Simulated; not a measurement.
**In: relaxing cell and atoms**

Aim: for In, one run (relaxing cell and atoms).

Method: DFT LDA, scalar-relativistic, plane waves, PAW.

## 1. The structure to begin with

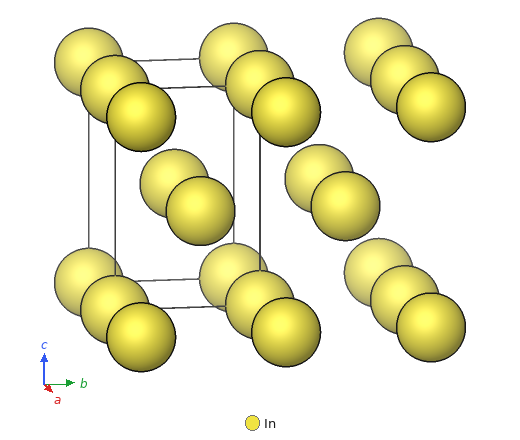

Start, viewed slightly off an axis; indium yellow. 2×2×1 cells are drawn. Atoms on the faces are drawn again on the opposite ones. The cell drawn here is the conventional one, which holds 2 of the cells typed in the input.

Coordinates:

```cif
data_structure
_symmetry_space_group_name_H-M 'P 1'
_symmetry_Int_Tables_number 1
_cell_length_a 3.3769
_cell_length_b 3.3769
_cell_length_c 3.3769
_cell_angle_alpha 122.453
_cell_angle_beta 122.453
_cell_angle_gamma 85.801
_cell_volume 26.14
loop_
_atom_site_label
_atom_site_type_symbol
_atom_site_fract_x
_atom_site_fract_y
_atom_site_fract_z
_atom_site_occupancy
In1 In 0.00000 0.00000 0.00000 1
```

The structure comes from the Crystallography Open Database.

## 2. Relaxing cell and atoms: In, no spin

File input.yaml:

```yaml
crystal:
  lattice:
    - [-1.62547, 1.62547, 2.4737]
    - [1.62547, -1.62547, 2.4737]
    - [1.62547, 1.62547, -2.4737]
  atoms:
    - { symbol: In, position: [0.0, 0.0, 0.0] }
scf:
  occupations: { method: methfessel_paxton, width: 0.1 }
output:
  forces: true
  stress: true
  eigenvalues: true
  write_density: true
  write_potential: true
  elf: true
  volumetric_format: npy
kpoints:
  mp_grid: { grid: [22, 22, 22] }
hamiltonian:
  xc: lda
relax:
  f_tol: 0.01
  adjacent_minimum: "off"
  cell: { stress_tol: 0.05 }
```

On the command line:

```console
$ dft run input.yaml --threads 1 --pin off --max-ram 3072MiB --backend cpu --events-out ev --progress --plain --runs-dir out
```

The log of the run:

```text
Warning: RAYON_NUM_THREADS=1 ignored (pool sized by the plan → 1); use --threads N
Engine: dft, x86_64-unknown-linux-gnu
Pseudopotentials: kind: paw
Pseudopotential: In, paw, valence charge 13, recommended cutoff 420 eV (normal), In.paw
Functional definition: SPW92
  exchange = slater_x
  correlation = pw_c
Crystal: 1 atoms, lattice volume = 26.144 Å³
Basis set: ecut = 420 eV, 533 PW (Γ)
Bands: 11, of which v1, the nominal top of the filled ones, is band 7 counted from 1 (6 counted from 0)
Symmetry: 16 space group operations
Space group: I4/mmm (ITA 139), of the structure as read, at distance tolerance 3.0e-5 Å
k-points: 834 of 10648
Non-local potential: In, projectors of the file, l = 0: 2, l = 1: 2, l = 2: 2, l = 3: 2
PAW form: soft (Blöchl's): semilocal exchange-correlation on the pseudo side does not see the compensation charge
PAW frozen core: In, regenerated for the run's functional, and the local potential with it (the file was generated under x = pbe(κ = 0.804, μ = 0.2195149727645171), c = pbe(β = 0.06672455060314922))
PAW one-centre angular grid: In, 590 points (default); XC on 64 Gauss nodes
Initial density: superposition of atomic densities (neutral atoms: chi_scale 0, normalization atom), corrected by the library's trained network
Initial wavefunctions: pseudopotential atomic-orbital guess
Functional: x = slater, c = lda
SCF iter   1: F=—  HF=-5457.154344 eV  |F-HF|=—  |Δ(HF+E_count)|=         —  Δρ=7.13e-3  dr2=7.56e-3  ethr=1.77e-3  ⟨swp⟩=5.0  Hψ=54095  notcnv=0
preconditioner: auto → none  [metal: Δε(μ)=0.010 eV  Ē_g=19.569 eV  σ=0.100 eV  W_gap=0.09  n_scr=8 (ndim 8)  ℏωp=26.2 eV  f_vac=0.000  D(μ)=0.41/eV (n_scr^D=0)  sad-step TF]
SCF iter   2: F=—  HF=-5457.150836 eV  |F-HF|=—  |Δ(HF+E_count)|=   3.51e-3  S|Δr|=    0.00e0  Δρ=2.98e-3  dr2=1.29e-3  ethr=5.81e-5  ⟨swp⟩=2.0  Hψ=19749  notcnv=0
SCF iter   3: F=—  HF=-5457.150376 eV  |F-HF|=—  |Δ(HF+E_count)|=   4.60e-4  S|Δr|=    0.00e0  Δρ=2.55e-4  dr2=1.05e-5  ethr=9.90e-6  ⟨swp⟩=2.0  Hψ=12985  notcnv=0  defer=8
SCF iter   4: F=—  HF=-5457.150376 eV  |F-HF|=—  |Δ(HF+E_count)|=   5.50e-7  S|Δr|=    0.00e0  Δρ=1.41e-4  dr2=3.84e-6  ethr=8.05e-8  ⟨swp⟩=2.0  Hψ=14223  notcnv=0  defer=6
SCF iter   5: F=—  HF=-5457.150374 eV  |F-HF|=—  |Δ(HF+E_count)|=   1.84e-6  S|Δr|=    0.00e0  Δρ=3.13e-5  dr2=2.05e-7  ethr=2.95e-8  ⟨swp⟩=2.4  Hψ=14428  notcnv=0  defer=8
SCF iter   6: F=-5457.150374 eV  HF=-5457.150374 eV  |F-HF|=1.28e-9  |Δ(HF+E_count)|=   1.11e-7  S|Δr|=    0.00e0  Δρ=2.15e-6  dr2=1.09e-9  ethr=7.69e-10  ⟨swp⟩=9.4  Hψ=61070  notcnv=0
SCF 1 converged in 6 iterations: F = -5457.150374 eV  dr2 = 1.09e-9
relax step   1: F+E_penalty+E_count = -5457.15037393 eV  Δ(F+E_penalty+E_count) = +0.000e0 eV  max|allowed force component| = 0.000e0 eV/Å  Δτ_max = 0.0000 Å  P = -2.590 GPa  Ω = 26.144 Å³  (6 SCF iters, dr2 threshold 1.00e-7 eV, accepted)
Crystal: 1 atoms, lattice volume = 24.699 Å³
Basis set: ecut = 420 eV, 493 PW (Γ)
Initial density: handed on by an earlier stage of this run
Initial wavefunctions: those handed on with the density
iter 1 solved again at ethr=4.99e-6 eV; its pass at ethr=3.10e-3 eV (dr2=6.48e-4 eV) is discarded
SCF iter   1: F=—  HF=-5457.164180 eV  |F-HF|=—  |Δ(HF+E_count)|=         —  Δρ=1.50e-3  dr2=7.06e-4  ethr=4.99e-6  ⟨swp⟩=2.0  Hψ=80079  notcnv=0
preconditioner: auto → none  [metal: Δε(μ)=0.010 eV  Ē_g=19.974 eV  σ=0.100 eV  W_gap=0.09  n_scr=8 (ndim 8)  ℏωp=26.9 eV  f_vac=0.000  D(μ)=0.35/eV (n_scr^D=0)]
SCF iter   2: F=—  HF=-5457.163903 eV  |F-HF|=—  |Δ(HF+E_count)|=   2.76e-4  S|Δr|=    0.00e0  Δρ=7.18e-4  dr2=5.85e-5  ethr=4.99e-6  ⟨swp⟩=2.6  Hψ=14634  notcnv=0
SCF iter   3: F=—  HF=-5457.163895 eV  |F-HF|=—  |Δ(HF+E_count)|=   8.82e-6  S|Δr|=    0.00e0  Δρ=2.46e-4  dr2=8.02e-6  ethr=4.50e-7  ⟨swp⟩=1.0  Hψ=9174  notcnv=0
SCF iter   4: F=-5457.163894 eV  HF=-5457.163894 eV  |F-HF|=4.39e-9  |Δ(HF+E_count)|=   6.43e-7  S|Δr|=    0.00e0  Δρ=8.20e-6  dr2=1.46e-8  ethr=7.69e-10  ⟨swp⟩=8.0  Hψ=66081  notcnv=0
SCF 2 converged in 4 iterations: F = -5457.163894 eV  dr2 = 1.46e-8
relax step   2: F+E_penalty+E_count = -5457.16389398 eV  Δ(F+E_penalty+E_count) = -1.352e-2 eV  max|allowed force component| = 0.000e0 eV/Å  Δτ_max = 0.0000 Å  P = -0.187 GPa  Ω = 24.699 Å³  energy of the carried Pulay correction = +2.072e-4 eV  (4 SCF iters, dr2 threshold 1.00e-7 eV, accepted)
Crystal: 1 atoms, lattice volume = 24.591 Å³
iter 1 solved again at ethr=2.99e-8 eV; its pass at ethr=3.10e-3 eV (dr2=3.89e-6 eV) is discarded
SCF iter   1: F=—  HF=-5457.163994 eV  |F-HF|=—  |Δ(HF+E_count)|=         —  Δρ=1.33e-4  dr2=5.09e-6  ethr=2.99e-8  ⟨swp⟩=3.1  Hψ=78833  notcnv=0
preconditioner: auto → none  [metal: Δε(μ)=0.025 eV  Ē_g=20.036 eV  σ=0.100 eV  W_gap=0.20  n_scr=8 (ndim 8)  ℏωp=27.0 eV  f_vac=0.000  D(μ)=0.33/eV (n_scr^D=0)]
SCF iter   2: F=—  HF=-5457.163993 eV  |F-HF|=—  |Δ(HF+E_count)|=   1.71e-6  S|Δr|=    0.00e0  Δρ=6.34e-5  dr2=5.04e-7  ethr=2.99e-8  ⟨swp⟩=2.1  Hψ=14166  notcnv=0
SCF iter   3: F=-5457.163992 eV  HF=-5457.163992 eV  |F-HF|=6.10e-10  |Δ(HF+E_count)|=   3.22e-8  S|Δr|=    0.00e0  Δρ=2.01e-5  dr2=5.94e-8  ethr=7.69e-10  ⟨swp⟩=8.7  Hψ=59624  notcnv=0
SCF 3 converged in 3 iterations: F = -5457.163992 eV  dr2 = 5.94e-8
relax step   3: F+E_penalty+E_count = -5457.16399247 eV  Δ(F+E_penalty+E_count) = -9.849e-5 eV  max|allowed force component| = 0.000e0 eV/Å  Δτ_max = 0.0000 Å  P = +0.036 GPa  Ω = 24.591 Å³  energy of the carried Pulay correction = +2.232e-4 eV  (3 SCF iters, dr2 threshold 1.00e-7 eV, accepted)
Crystal: 1 atoms, lattice volume = 24.595 Å³
iter 1 solved again at ethr=8.43e-9 eV; its pass at ethr=3.10e-3 eV (dr2=1.10e-6 eV) is discarded
SCF iter   1: F=—  HF=-5457.164010 eV  |F-HF|=—  |Δ(HF+E_count)|=         —  Δρ=4.45e-5  dr2=4.20e-7  ethr=8.43e-9  ⟨swp⟩=3.3  Hψ=78660  notcnv=0
preconditioner: auto → none  [metal: Δε(μ)=0.016 eV  Ē_g=20.038 eV  σ=0.100 eV  W_gap=0.13  n_scr=8 (ndim 8)  ℏωp=27.0 eV  f_vac=0.000  D(μ)=0.32/eV (n_scr^D=0)]
SCF iter   2: F=—  HF=-5457.164010 eV  |F-HF|=—  |Δ(HF+E_count)|=   3.23e-8  S|Δr|=    0.00e0  Δρ=2.13e-5  dr2=8.72e-8  ethr=3.23e-9  ⟨swp⟩=1.0  Hψ=9174  notcnv=0
SCF iter   3: F=-5457.164010 eV  HF=-5457.164010 eV  |F-HF|=1.82e-11  |Δ(HF+E_count)|=   2.15e-9  S|Δr|=    0.00e0  Δρ=1.08e-6  dr2=1.34e-10  ethr=2.51e-10  ⟨swp⟩=7.9  Hψ=53275  notcnv=0
SCF 4 converged in 3 iterations: F = -5457.164010 eV  dr2 = 1.34e-10
relax step   4: F+E_penalty+E_count = -5457.16400985 eV  Δ(F+E_penalty+E_count) = -1.738e-5 eV  max|allowed force component| = 0.000e0 eV/Å  Δτ_max = 0.0000 Å  P = +0.031 GPa  Ω = 24.595 Å³  energy of the carried Pulay correction = +2.226e-4 eV  (3 SCF iters, dr2 threshold 3.26e-8 eV, accepted)
Crystal: 1 atoms, lattice volume = 24.614 Å³
iter 1 solved again at ethr=2.95e-8 eV; its pass at ethr=3.10e-3 eV (dr2=3.83e-6 eV) is discarded
SCF iter   1: F=—  HF=-5457.164025 eV  |F-HF|=—  |Δ(HF+E_count)|=         —  Δρ=6.60e-5  dr2=1.08e-6  ethr=2.95e-8  ⟨swp⟩=3.2  Hψ=78617  notcnv=0
preconditioner: auto → none  [metal: Δε(μ)=0.008 eV  Ē_g=20.034 eV  σ=0.100 eV  W_gap=0.07  n_scr=8 (ndim 8)  ℏωp=27.0 eV  f_vac=0.000  D(μ)=0.31/eV (n_scr^D=0)]
SCF iter   2: F=—  HF=-5457.164025 eV  |F-HF|=—  |Δ(HF+E_count)|=   1.56e-7  S|Δr|=    0.00e0  Δρ=3.16e-5  dr2=2.09e-7  ethr=8.34e-9  ⟨swp⟩=1.0  Hψ=9174  notcnv=0
SCF iter   3: F=-5457.164025 eV  HF=-5457.164025 eV  |F-HF|=6.13e-9  |Δ(HF+E_count)|=   1.67e-8  S|Δr|=    0.00e0  Δρ=5.95e-6  dr2=6.76e-9  ethr=1.55e-10  ⟨swp⟩=7.5  Hψ=58886  notcnv=0
SCF 5 converged in 3 iterations: F = -5457.164025 eV  dr2 = 6.76e-9
relax step   5: F+E_penalty+E_count = -5457.16402512 eV  Δ(F+E_penalty+E_count) = -1.527e-5 eV  max|allowed force component| = 0.000e0 eV/Å  Δτ_max = 0.0000 Å  P = -0.001 GPa  Ω = 24.614 Å³  energy of the carried Pulay correction = +2.198e-4 eV  (3 SCF iters, dr2 threshold 2.01e-8 eV, accepted)
Initial wavefunctions: pseudopotential atomic-orbital guess (no wavefunctions were taken with the density)
iter 1 solved again at ethr=1.31e-7 eV; its pass at ethr=3.10e-3 eV (dr2=1.70e-5 eV) is discarded
SCF iter   1: F=—  HF=-5457.163803 eV  |F-HF|=—  |Δ(HF+E_count)|=         —  Δρ=8.11e-5  dr2=3.11e-7  ethr=1.31e-7  ⟨swp⟩=2.4  Hψ=76236  notcnv=0
SCF iter   2: F=—  HF=-5457.163804 eV  |F-HF|=—  |Δ(HF+E_count)|=   8.76e-7  S|Δr|=    0.00e0  Δρ=3.52e-5  dr2=5.56e-8  ethr=2.40e-9  ⟨swp⟩=2.0  Hψ=13534  notcnv=0
SCF iter   3: F=—  HF=-5457.163804 eV  |F-HF|=—  |Δ(HF+E_count)|=   9.22e-9  S|Δr|=    0.00e0  Δρ=9.08e-6  dr2=3.08e-9  ethr=4.27e-10  ⟨swp⟩=1.4  Hψ=9736  notcnv=0
SCF iter   4: F=—  HF=-5457.163804 eV  |F-HF|=—  |Δ(HF+E_count)|=  5.36e-10  S|Δr|=    0.00e0  Δρ=6.84e-7  dr2=3.85e-11  ethr=2.37e-11  ⟨swp⟩=2.0  Hψ=13716  notcnv=0
SCF iter   5: F=-5457.163804 eV  HF=-5457.163804 eV  |F-HF|=0.00e0  |Δ(HF+E_count)|=  1.09e-11  S|Δr|=    0.00e0  Δρ=3.34e-8  dr2=1.55e-13  ethr=1.00e-12  ⟨swp⟩=5.5  Hψ=33659  notcnv=0
SCF 6 converged in 5 iterations: F = -5457.163804 eV  dr2 = 1.55e-13
relax step   6: F+E_penalty+E_count = -5457.16380435 eV  Δ(F+E_penalty+E_count) = +2.208e-4 eV  max|allowed force component| = 0.000e0 eV/Å  Δτ_max = 0.0000 Å  P = -0.002 GPa  Ω = 24.614 Å³  stress off target by 6.03e-3 GPa  SCF on the basis re-selected at this cell (its energy is not comparable with the rows above)  (5 SCF iters)
basis re-selected at this cell: Δ(F+E_penalty+E_count) = +2.208e-4 eV, ΔP = -0.002 GPa vs the last step (what re-selecting the basis moved, of the pressure what is left beyond the Pulay correction that the steps carried, after the strain that the cell walked since its last selection, with what the two solves' SCF thresholds leave and, on support functions, any second-order correction that the steps lacked; it is no measure of the basis error at this ecutwfc). This SCF's stress stands 6.03e-3 GPa from its target on what of the cell is left free (relax.cell.stress_tol is 5.00e-2 GPa) and its largest allowed force component is 0.00e0 eV/Å (relax.f_tol is 1.00e-2 eV/Å): within both
SCF converged after 5 iterations
Stability not checked: this state was not tested for a lower state beside it, because cold or Methfessel-Paxton smearing, or corrected tetrahedra, fill the levels in a way that the test cannot read (fill_not_monotonic; see scf.lower_state_search)
Free energy (F): -5457.163804 eV
Harris-Foulkes:  -5457.163804 eV  (|F-HF|=0.00e0)
Internal energy: -5457.164014 eV  (E = F + TS)
E sigma→0 (E₀):  -5457.163857 eV
Entropy (-TS):   0.000210 eV (0.210 meV/atom)
Fermi energy:    10.760634 eV
--- Per-component energies (eV) ---
  E_band       = -16.815066
  E_kinetic    = 242.807975
  E_local      = -1040.919554  (includes V_loc(G=0)·N_el)
  E_nonlocal   = 369.200104
  E_hartree    = 406.686297
  E_xc         = -214.520842
  E_vxc        = -102.179283  (∫ρ·V_xc dr)
  E_paw        = -4012.765810  (= ΣΔE_a)
  E_vpaw       = -299.096911  (= ΣTr[D̂ρ^β])
  E_aug_tail   = 0.000025  (compensation charges beyond the density's cutoff)
  E_ewald      = -1207.936745
  E_core_change = 0.284536  (= ΣΔE_core)
  E_smearing   = 0.000210  (= −TS)
  E_closure    = -0.000000  (closes the sum)
  Σ components = -5457.163804   (vs F -5457.163804, Δ=0.00e0)
--- Forces (eV/Å), atoms counted from 1 ---
  atom   1  In    -0.00000000    -0.00000000     0.00000000
  max |Σ_I F_I| component: 1.48e-31 eV/Å
--- Stress (GPa, compression-positive) ---
       -0.006031       0.000000      -0.000000
        0.000000      -0.006031      -0.000000
        0.000000      -0.000000       0.005114
  P = ⅓ Tr σ = -0.0023 GPa (-0.023 kbar)
--- Band table (eV; the first three rows and the last of 834) ---
  k-point 0: bands = ["-3.9389", "-3.7911", "-3.7911", "-3.7102", "-3.5681", "0.7586", "21.7387", "21.7387", "21.9505", "22.6036", "25.3345"]
  k-point 1: bands = ["-3.9279", "-3.7971", "-3.7850", "-3.7070", "-3.5730", "0.8253", "21.2777", "21.4851", "21.4889", "22.3038", "25.8494"]
  k-point 2: bands = ["-3.8958", "-3.8145", "-3.7673", "-3.6990", "-3.5867", "1.0262", "20.3112", "20.5270", "20.8801", "21.6855", "26.4396"]
  k-point 833: bands = ["-4.1428", "-3.9980", "-3.4525", "-3.4189", "-3.4189", "7.6763", "7.8143", "15.7320", "15.7320", "19.4697", "19.5446"]
--- Relaxed structure (5 steps of the walk, 5 accepted, 1 SCFs on fresh bases) ---
  F+E_penalty+E_count = -5457.16380435 eV   max|allowed force component| = 0.000e0 eV/Å   (the final SCF, on the basis selected at the relaxed cell)
  cell:  # Å, volume = 24.6141 Å³
    - [-1.5868927300540234, 1.5868927300540234, 2.443588235805681]
    - [1.5868927300540234, -1.5868927300540234, 2.443588235805681]
    - [1.5868927300540234, 1.5868927300540234, -2.443588235805681]
  atoms:
    - { symbol: In, position: [0.0, 0.0, 0.0] }
```

Run time: 94 s. Hardware: 1 thread of Intel Xeon Platinum 8259CL at 2.50GHz (Skylake/Cascade Lake), shared host; peak memory 0.62 GiB.

Relaxation path:

| step | E - E(step 1) (eV/cell) | largest force component (eV/Å) | pressure (GPa) | volume (Å³) |
| --- | --- | --- | --- | --- |
| 1 | 0.0000 | 0.0000 | -2.59 | 26.14 |
| 2 | -0.0135 | 0.0000 | -0.19 | 24.70 |
| 3 | -0.0136 | 0.0000 | 0.04 | 24.59 |
| 4 | -0.0136 | 0.0000 | 0.03 | 24.59 |
| 5 | -0.0137 | 0.0000 | 0.00 | 24.61 |
| 6 | -0.0134 | 0.0000 | 0.00 | 24.61 |

Step 1 is the start. Step 6 repeats the geometry before it on a plane-wave basis chosen anew for that cell, so its energy is not comparable with the rows above.

Lengths and angles in the start's conventional setting:

|  | before | after | change |
| --- | --- | --- | --- |
| a (Å) | 3.251 | 3.174 | -2.4 % |
| b (Å) | 3.251 | 3.174 | -2.4 % |
| c (Å) | 4.947 | 4.887 | -1.2 % |
| volume (Å³/atom) | 26.14 | 24.61 | -5.9 % |
| shortest distance (Å) | 3.251 | 3.174 | -2.4 % |
| space group (0.01 Å) | I4/mmm | I4/mmm | same |

Forces and stress were held to the start's 16 operations: a distortion of lower symmetry was not tested.

The maps below are laid out on the conventional cell.

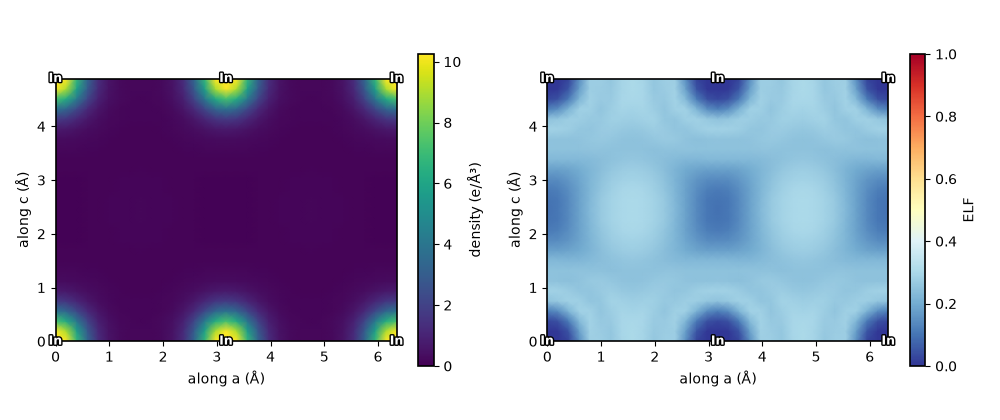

Density (left) and ELF (right) in the ac plane at y = 0.000 (fractional), which holds In. Only atoms in the plane are labelled; the density scale stops at 10.25 e/Å³. Both are smooth PAW fields of the valence electrons: close to the nuclei they are not physical.

## 3. Summary of results

```
step  volume (Å³/atom)  pressure (GPa)  energy (eV)  gap on the mesh (eV)  time
   2             24.61             0.0    -5457.164                  0.00  94 s
```

| quantity | value |
| --- | --- |
| relaxed cell, step 2 (conventional) | a = 3.174 Å, b = 3.174 Å, c = 4.887 Å, α = 90.00°, β = 90.00°, γ = 90.00° |

The values hold for the settings typed; their convergence was not tested in this session.
